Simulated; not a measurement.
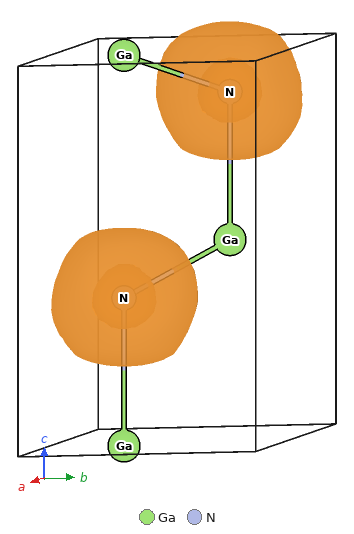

Figure. GaN. Isosurface of the electron localisation function at 0.65 (orange), seen slightly off an axis. Core shells and regions of very low density are left out. Sticks mark near contacts.

Space group P6₃mc.

Computed with DFT HSE06, spin-orbit coupling, plane waves, PAW.

In a PAW calculation such maps are meaningful between the atoms, not at the nuclei.

What do the ELF domains correspond to?

Answer. At this value the surface marks out two regions wrapped around N (the valence shell of each), counted in one cell of 4 atoms. Regions shared between cells count once.

Values along the shortest contacts:
Ga–N (1.95 Å): the ELF peaks at about 0.85 in the valence shell of N, 0.7 Å from its nucleus, and is about 0.50 at the midpoint.

Does the calculation give a band gap?

Answer. It is gapped, with a Kohn–Sham gap of 3.2 eV on the k-point mesh, an upper bound to the gap of this method.

Cost: the HSE06 single point with spin-orbit coupling behind this (4 atoms in its input) took 44 s of wall time on 4 threads of Intel Xeon 6975P-C (Granite Rapids), with a peak memory of 2.5 GiB. The host was shared, so the time is rough. The program was a development build.
